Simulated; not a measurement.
# O vacancy in In₆WO₁₂: how the atoms around it move

An O vacancy in In₆WO₁₂, a crystal with space group R3̄: charge state −1, in a supercell of 56 atoms whose total spin moment was set to 1 μB. The atoms were relaxed with PBEsol.

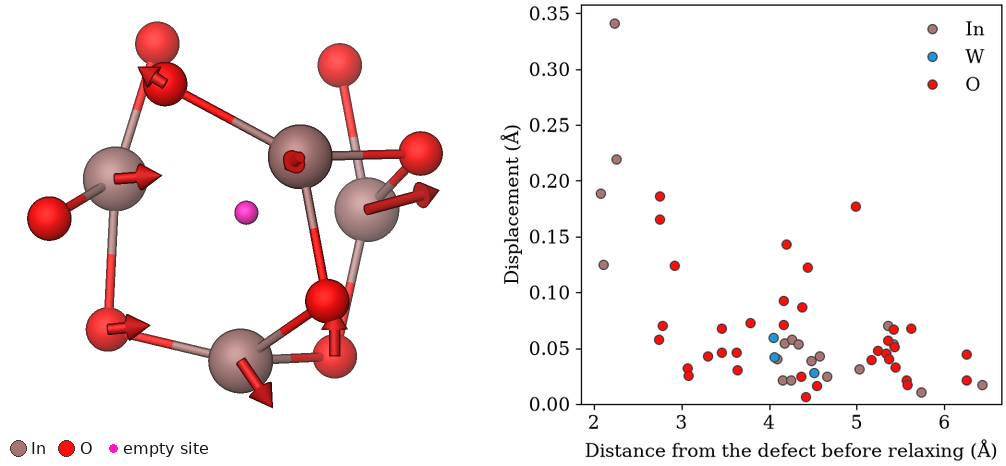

Left: the surroundings of the defect before relaxing, with arrows 4 times as long as the displacements. Right: how far each atom moves.

The nearest neighbours of the empty site are four In. Some of them move toward it and others away: In from 2.07–2.25 Å to 1.90–2.57 Å. Two O from farther out come as near as that, 2.60–2.61 Å away. The largest displacement is 0.34 Å; beyond 4.5 Å, half the shortest distance between a defect and its periodic image, no atom moves by more than 0.18 Å.

Run time: 70 s on 4 threads of Arm Neoverse V1, shared host (relaxation of atoms, PBEsol, spin-polarised, In18W3O35, 56 atoms, charge -1, k-mesh 1×1×1, cutoff 420 eV).
